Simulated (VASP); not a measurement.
# LiVO₂: crystal structure

LiVO₂ in the monoclinic space group C2/m, with a = 5.036 Å, b = 2.874 Å, c = 5.155 Å and β = 109.9°. This is the relaxed structure, by r²SCAN in VASP.

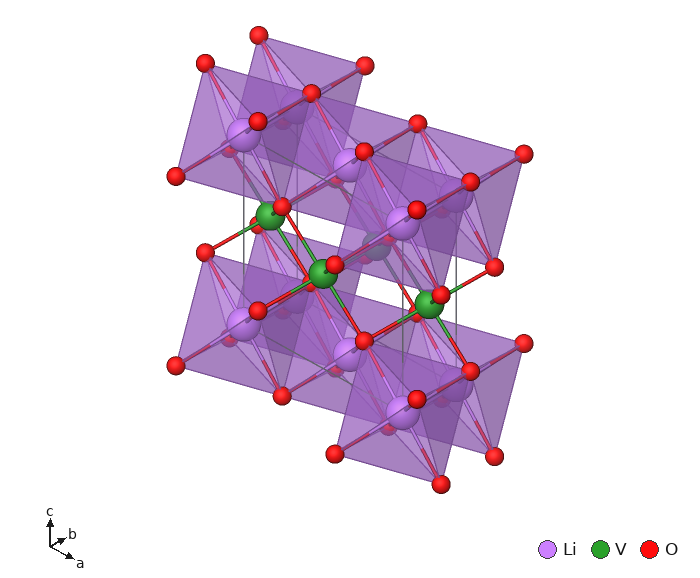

The Li atoms sit inside the shaded polyhedra. The frame is the conventional cell. Atoms beyond the cell are drawn where they complete the neighbours of those inside.

Each Li has six O neighbours, 2.10–2.12 Å away, at the corners of an octahedron. Each V has six O neighbours, 2.00–2.05 Å away, at the corners of an octahedron. The LiO₆ octahedra share edges with one another. The VO₆ octahedra share edges with one another. Each O is bound to three Li and three V. Taken together, the bonds run through the whole crystal in three dimensions.

With 2 formula units in a cell of 70.2 Å³ the density is 4.25 g/cm³. The relaxed cell's volume is 2.2 % larger than the measured one.

Measured cost: 21 min on 8 MPI ranks of Intel Xeon 6975P-C (Granite Rapids), shared host (VASP, cell relaxation, r2SCAN, spin-polarised, LiVO2, 8 atoms, k-mesh 9×9×5, cutoff 650 eV).
